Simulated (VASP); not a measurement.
# K2CdSe2O6 under several levels and settings, part 2 of 2

Aim: see what K2CdSe2O6 gives as the level of theory, the job and the settings change. The start is a cell from a database of measured crystal structures.

VASP 6.6.1, plane waves and PAW; the level of theory is named at each step.

So far. Step 2 (Reference run): The pressure is 6.20 GPa and the largest force 1.694 eV/Å, so the cell is not at a minimum at these settings.

## (3) Self-consistent run (SCAN, through ASE)

This step: SCAN; plane waves and PAW (Cd, Se, K_sv, O) (VASP 6.6.1).

A single point gives energy, forces and stress at these settings. SCAN adds the kinetic-energy density; it is numerically more delicate than r2SCAN.

Contents of run.py:

```python
import numpy as np
from ase.calculators.vasp import Vasp
from ase import Atoms
from ase.dft.bandgap import bandgap

atoms = Atoms(['Cd', 'Se', 'Se', 'K', 'K', 'O', 'O', 'O', 'O', 'O', 'O'],
              cell=[[2.84875, 1.64472658, 6.3162], [-2.84875, 1.64472658, 6.3162], [0.0, -3.28945316, 6.3162]],
              scaled_positions=[[0.0, 0.0, 0.0], [0.37603333, 0.37603333, 0.37603333], [0.62396667, 0.62396667, 0.62396667], [0.19607333, 0.19607333, 0.19607333], [0.80392667, 0.80392667, 0.80392667], [0.25804, 0.25804, 0.72374], [0.72374, 0.25804, 0.25804], [0.25804, 0.72374, 0.25804], [0.27626, 0.74196, 0.74196], [0.74196, 0.74196, 0.27626], [0.74196, 0.27626, 0.74196]],
              pbc=True)

calc = Vasp(
    xc='scan',
    pp='PBE',
    prec='Accurate',
    encut=520,
    ediff=1e-06,
    nelm=100,
    ismear=-1,
    sigma=0.02,
    lreal=False,
    algo='Normal',
    lasph=True,
    nbands=50,
    lorbit=11,
    lwave=False,
    lcharg=False,
    kpar=4,
    isif=2,
    pp_version='64',
    setups={'Cd': '', 'Se': '', 'K': '_sv', 'O': ''},
    kpts=(5, 5, 5),
    gamma=True,
    txt='vasp.out',
)
atoms.calc = calc

print("energy (eV):", round(atoms.get_potential_energy(), 6))
print("Fermi level (eV):", round(calc.get_fermi_level(), 4))
print("forces (eV/A):")
print(np.round(atoms.get_forces(), 4))
print("stress (GPa, Voigt, tension positive):", np.round(atoms.get_stress() * 160.21766, 3))
gap, p1, p2 = bandgap(calc, direct=False)
print("gap on the mesh (eV):", round(gap, 4))
```

The projector-augmented-wave data sets are Cd, Se, K_sv and O (PBE family, release 64).

On the command line:

```
$ export ASE_VASP_COMMAND="mpirun -np 4 vasp_std"
$ python run.py
```

Output:

```text
energy (eV): -140.351212
Fermi level (eV): 0.7685
forces (eV/A):
[[-0.      0.     -0.    ]
 [-0.      0.     -0.9541]
 [-0.      0.      0.9541]
 [-0.      0.     -0.0143]
 [-0.      0.      0.0143]
 [-0.     -0.6126  0.3656]
 [ 0.5305  0.3063  0.3656]
 [-0.5305  0.3063  0.3656]
 [-0.5305 -0.3063 -0.3656]
 [-0.      0.6126 -0.3656]
 [ 0.5305 -0.3063 -0.3656]]
stress (GPa, Voigt, tension positive): [-2.007 -2.007 -0.732 -0.    -0.    -0.   ]
gap on the mesh (eV): 4.336
```

It took 6 min on 4 MPI ranks of AMD EPYC 7R43, shared host; peak memory 2 GiB; 24 min of CPU time.

ASE turned this into the INCAR:

```
ENCUT = 520.000000
SIGMA = 0.020000
EDIFF = 1.00e-06
ALGO = Normal
METAGGA = SCAN
PREC = Accurate
ISIF = 2
ISMEAR = -1
KPAR = 4
LORBIT = 11
NBANDS = 50
NELM = 100
LASPH = .TRUE.
LCHARG = .FALSE.
LWAVE = .FALSE.
LREAL = .FALSE.
```

The KPOINTS that ASE wrote:

```
KPOINTS created by Atomic Simulation Environment
0
Gamma
5 5 5
0 0 0
```

vasp.out:

```text
[banner, memory and clock lines left out]
running    4 mpi-ranks, on    1 nodes
 distrk:  each k-point on    1 cores,    4 groups
 distr:  one band on    1 cores,    1 groups

 POSCAR found type information on POSCAR CdSeK O
 POSCAR found :  4 types and      11 ions
|                                                                             |
|               ----> ADVICE to this user running VASP <----                  |
|                                                                             |
|     You enforced a specific xc type in the INCAR file but a different       |
|     [... a line on the potential file left out ...]
|     I HOPE YOU KNOW WHAT YOU ARE DOING!                                     |
|                                                                             |

 LDA part: xc-table for (None), standard interpolation
 POSCAR, INCAR and KPOINTS ok, starting setup
 FFT: planning ... GRIDC
 FFT: planning ... GRID_SOFT
 FFT: planning ... GRID
 WAVECAR not read
 entering main loop
       N       E                     dE             d eps       ncg     rms          rms(c)
DAV:   1     0.527479134217E+03    0.52748E+03   -0.40951E+04  1908   0.151E+03
DAV:   2    -0.117789206360E+03   -0.64527E+03   -0.62074E+03  2292   0.399E+02
DAV:   3    -0.171948827350E+03   -0.54160E+02   -0.53658E+02  2552   0.114E+02
DAV:   4    -0.174023257376E+03   -0.20744E+01   -0.20666E+01  2880   0.191E+01
DAV:   5    -0.174081074701E+03   -0.57817E-01   -0.57785E-01  2798   0.265E+00    0.255E+01
DAV:   6    -0.139346154664E+03    0.34735E+02   -0.31734E+01  2572   0.496E+01    0.142E+01
DAV:   7    -0.140366562375E+03   -0.10204E+01   -0.76963E+00  2280   0.136E+01    0.817E+00
DAV:   8    -0.140378801059E+03   -0.12239E-01   -0.96475E-01  2334   0.540E+00    0.312E+00
DAV:   9    -0.140348958134E+03    0.29843E-01   -0.20456E-01  2320   0.267E+00    0.501E-01
DAV:  10    -0.140350759846E+03   -0.18017E-02   -0.33693E-02  2384   0.844E-01    0.283E-01
DAV:  11    -0.140350989717E+03   -0.22987E-03   -0.17071E-03  2560   0.267E-01    0.139E-01
DAV:  12    -0.140351085578E+03   -0.95862E-04   -0.63174E-04  2312   0.167E-01    0.604E-02
DAV:  13    -0.140351181651E+03   -0.96073E-04   -0.20915E-04  2504   0.755E-02    0.182E-02
DAV:  14    -0.140351200930E+03   -0.19279E-04   -0.26404E-05  2352   0.261E-02    0.107E-02
DAV:  15    -0.140351210850E+03   -0.99192E-05   -0.13088E-06  1776   0.759E-03    0.376E-03
DAV:  16    -0.140351211589E+03   -0.73963E-06   -0.67221E-07  1520   0.468E-03
   1 F= -.14035121E+03 E0= -.14035121E+03  d E =-.538124E-11
```

OUTCAR, selected parts (step 3):

```text
  LATTYP: Found a trigonal (rhomboedric) cell.
 ALAT       =     7.1214383748
 COS(alpha) =     0.6799607593

The static configuration has the point symmetry D_3d.

 Found     19 irreducible k-points:

   k-points           NKPTS =     19   k-points in BZ     NKDIM =     19   number of bands    NBANDS=     50

   NELECT =      78.0000    total number of electrons

 E-fermi :   0.7685

 k-point     1 :       0.0000    0.0000    0.0000
  band No.  band energies     occupation
    ...
     35      -0.2823      2.00000
     36      -0.1260      2.00000
     37      -0.1260      2.00000
     38      -0.1084      2.00000
     39      -0.0640      2.00000
     40       4.6181      0.00000
     41       5.3841      0.00000
     42       5.3841      0.00000
     43       6.1673      0.00000
     44       6.7165      0.00000
    ...

 k-point     2 :       0.2000    0.0000    0.0000
  band No.  band energies     occupation
    ...
     35      -0.4014      2.00000
     36      -0.3796      2.00000
     37      -0.2769      2.00000
     38      -0.1181      2.00000
     39       0.1058      2.00000
     40       4.9601      0.00000
     41       5.3840      0.00000
     42       5.4881      0.00000
     43       6.5937      0.00000
     44       6.9442      0.00000
    ...

  Total        2.2242744      2.2242744      0.8110201      0.0000000      0.0000000      0.0000000
  in kB       20.0698340     20.0698340      7.3179093      0.0000000      0.0000000      0.0000000
  external PRESSURE =      15.8191924 kB  Pullay stress =       0.0000000 kB

  energy-cutoff  :      520.00
  volume of cell :      177.56
      direct lattice vectors                 reciprocal lattice vectors
     2.848750000  1.644726580  6.316200000     0.175515577  0.101333966  0.052774347
    -2.848750000  1.644726580  6.316200000    -0.175515577  0.101333966  0.052774347
     0.000000000 -3.289453160  6.316200000     0.000000000 -0.202667931  0.052774347

 POSITION                                       TOTAL-FORCE (eV/Angst)
 -----------------------------------------------------------------------------------
      0.00000      0.00000      0.00000        -0.000000      0.000000     -0.000000
      0.00000      0.00000      7.12531        -0.000000      0.000000     -0.954143
      0.00000      0.00000     11.82329        -0.000000      0.000000      0.954143
      0.00000      0.00000      3.71532        -0.000000      0.000000     -0.014313
      0.00000      0.00000     15.23328        -0.000000      0.000000      0.014313
      0.00000     -1.53190      7.83095        -0.000000     -0.612562      0.365566
      1.32666      0.76595      7.83095         0.530494      0.306281      0.365566
     -1.32666      0.76595      7.83095        -0.530494      0.306281      0.365566
     -1.32666     -0.76595     11.11765        -0.530494     -0.306281     -0.365566
      0.00000      1.53190     11.11765        -0.000000      0.612562     -0.365566
      1.32666     -0.76595     11.11765         0.530494     -0.306281     -0.365566
 -----------------------------------------------------------------------------------
    total drift:                               -0.000000     -0.000000      0.000000

  FREE ENERGIE OF THE ION-ELECTRON SYSTEM (eV)
  ---------------------------------------------------
  free  energy   TOTEN  =      -140.3512115893 eV

  energy  without entropy=     -140.3512115893  energy(sigma->0) =     -140.35121159

 total charge
# of ion       s       p       d       tot
------------------------------------------
    1        0.283   0.234   9.684  10.201
    2        1.452   2.119   0.442   4.014
    3        1.452   2.119   0.442   4.014
    4        1.957   5.659   0.021   7.638
    5        1.957   5.659   0.021   7.638
    6        1.591   3.472   0.000   5.063
    7        1.591   3.472   0.000   5.063
    8        1.591   3.472   0.000   5.063
    9        1.591   3.472   0.000   5.063
   10        1.591   3.472   0.000   5.063
   11        1.591   3.472   0.000   5.063
--------------------------------------------------
tot         16.648  36.622  10.611  63.881

[... 4 parts as in an earlier step ...]

[... 6 further parts left out ...]
```

The PAW data sets were made with PBE, which is usual practice but a small mismatch for other functionals.

Numbers from this step:

| Item | Value |
| --- | --- |
| SCF cycles | 16 |
| irreducible k-points | 19 |
| free energy (TOTEN) | -140.3512 eV |
| Fermi energy | 0.7685 eV |
| pressure | 1.582 GPa |
| valence top at k | -0.4, 0.2, 0 |
| gap on the k-mesh | 4.336 eV |
| least direct gap on the k-mesh | 4.682 eV |

Force by atom:

| atom | x (eV/Å) | y (eV/Å) | z (eV/Å) | size |
| --- | --- | --- | --- | --- |
| Cd1 | 0.000 | 0.000 | 0.000 | 0.000 |
| Se2 | 0.000 | 0.000 | -0.954 | 0.954 |
| Se3 | 0.000 | 0.000 | 0.954 | 0.954 |
| K4 | 0.000 | 0.000 | -0.014 | 0.014 |
| K5 | 0.000 | 0.000 | 0.014 | 0.014 |
| O6 | 0.000 | -0.613 | 0.366 | 0.713 |
| O7 | 0.530 | 0.306 | 0.366 | 0.713 |
| O8 | -0.530 | 0.306 | 0.366 | 0.713 |
| O9 | -0.530 | -0.306 | -0.366 | 0.713 |
| O10 | 0.000 | 0.613 | -0.366 | 0.713 |
| O11 | 0.530 | -0.306 | -0.366 | 0.713 |

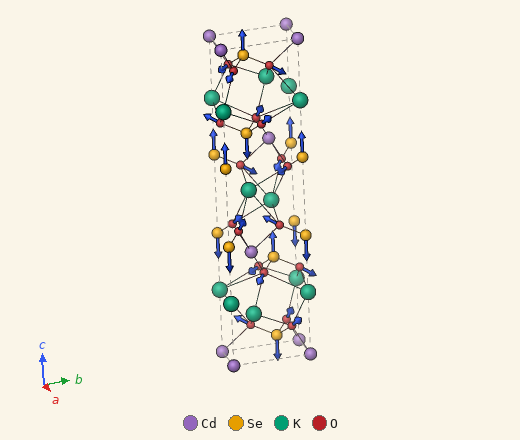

Force as arrows, the longest 0.954 eV/Å. Bonds to atoms that aren't drawn are left out. Some periodic images of atoms are drawn too.

The pressure is 1.58 GPa and the largest force 0.954 eV/Å, so the cell is not at a minimum at these settings.

## (4) Relaxing cell and atoms (PBE + D3

This step: PBE with D3, spin-polarised from a ferromagnetic start; plane waves and PAW (Cd, Se, K_sv, O_h) (VASP 6.6.1).

The start need not lie at this functional's minimum. ISIF = 3 frees volume, shape and positions, and EDIFFG sets the threshold on forces and stress at which the search stops. A dispersion term adds the long-range attraction that semilocal functionals lack. D3 makes the C6 coefficients depend on coordination; zero damping switches the term off at short range.

Contents of INCAR:

```
SYSTEM = K2CdSe2O6
PREC = Accurate
ENCUT = 1000
EDIFF = 1E-06
NELM = 100
ISMEAR = 0
SIGMA = 0.05
LREAL = .FALSE.
ALGO = Normal
GGA = PE
IVDW = 11
NBANDS = 55
ISPIN = 2
MAGMOM = 0.5 0 0 0 0 0 0 0 0 0 0
LORBIT = 11
LWAVE = .FALSE.
LCHARG = .FALSE.
KPAR = 4
IBRION = 2
NSW = 60
ISIF = 3
EDIFFG = -0.01
```

Contents of POSCAR:

```
K2CdSe2O6
1.0
    2.8487500000      1.6447265794      6.3162000000
   -2.8487500000      1.6447265794      6.3162000000
    0.0000000000     -3.2894531587      6.3162000000
Cd Se K O
1 2 2 6
Direct
    0.0014430000     -0.0039290000      0.0024760000
    0.3755770000      0.3781230000      0.3767900000
    0.6231520000      0.6232060000      0.6260480000
    0.1946450000      0.1947860000      0.2007100000
    0.8031950000      0.8011180000      0.8064890000
    0.2577630000      0.2582010000      0.7246270000
    0.7246430000      0.2583370000      0.2569210000
    0.2595260000      0.7212510000      0.2607080000
    0.2736150000      0.7398960000      0.7431190000
    0.7434240000      0.7413630000      0.2765850000
    0.7447580000      0.2771720000      0.7416370000
```

Contents of KPOINTS:

```
Automatic mesh
0
Gamma
5 5 5
0 0 0
```

PAW data sets: Cd, Se, K_sv and O_h (PBE family, release 64).

On the command line:

```
$ mpirun -np 4 vasp_std
```

Output:

```text
[... set-up lines as in an earlier step ...]
 entering main loop
       N       E                     dE             d eps       ncg     rms          rms(c)
DAV:   1     0.962850301171E+03    0.96285E+03   -0.55213E+04 13860   0.223E+03
DAV:   2     0.932360390805E+02   -0.86961E+03   -0.79710E+03 15652   0.468E+02
DAV:   3    -0.571772838833E+02   -0.15041E+03   -0.14781E+03 19081   0.170E+02
DAV:   4    -0.645639989807E+02   -0.73867E+01   -0.73207E+01 19408   0.346E+01
[...]
DAV:  14    -0.535557230804E+02   -0.96092E-05   -0.18399E-05 17984   0.231E-02    0.923E-03
DAV:  15    -0.535557244975E+02   -0.14171E-05   -0.42219E-06 17289   0.107E-02    0.548E-03
DAV:  16    -0.535557244213E+02    0.76205E-07   -0.86143E-07  9984   0.489E-03
   1 F= -.55657017E+02 E0= -.55657017E+02  d E =-.556570E+02  mag=    -0.0000
[...]
N       E                     dE             d eps       ncg     rms          rms(c)
DAV:   1    -0.545202505910E+02   -0.96453E+00   -0.35282E+02 13860   0.114E+02    0.145E+01
DAV:   2    -0.533022056084E+02    0.12180E+01   -0.12251E+01 17648   0.201E+01    0.632E+00
DAV:   3    -0.530147538323E+02    0.28745E+00   -0.92440E-01 16862   0.517E+00    0.443E+00
DAV:   4    -0.529522147172E+02    0.62539E-01   -0.24842E-01 20720   0.239E+00    0.208E+00
DAV:   5    -0.529446783472E+02    0.75364E-02   -0.49957E-02 21356   0.107E+00    0.814E-01
```

Run time: 48 min. Hardware: 4 MPI ranks.

The run was cut off at its time limit.

More ranks or a longer limit would be the way on.

## (5) Outcome

- pressure (PBE, 6×6×6 mesh): 6.20 GPa (xx, yy, zz: 7.01, 7.01, 4.57)
- gap on the k-mesh (PBE, 6×6×6 mesh): 3.82 eV
- pressure (SCAN, 5×5×5 mesh): 1.58 GPa (xx, yy, zz: 2.01, 2.01, 0.73)
- gap on the k-mesh (SCAN, 5×5×5 mesh): 4.34 eV

What this shows: Total energies from different functionals or data sets have different zeros and can't be compared. Gaps read on different meshes can't be compared where a mesh misses the band edge. Semilocal functionals usually underestimate gaps. Spin-orbit coupling is left out; it would split some degenerate bands. No search among competing phases was made, and a listed structure need not be the one stable at ambient conditions. All values are for a static lattice at zero temperature.

[Lines on the potential files, build, host, timing and source positions are cut from VASP's logs without a mark.]

[Logs are printed without paths, hosts, clocks, repeated set-up lines and the standing remarks that a program may print on its own settings, such as how far it seeks lower states.]

[Hosts, paths, dates, database ids (printed as entryN), source tags and the programs' standing remarks are cut or masked in the printed files.]

[A measured line is paired with the nearest computed mode of its activity, which favours agreement.]

[In band tables of VASP the shares of atoms and orbitals are scaled to a sum of 1 inside the atoms' spheres.]
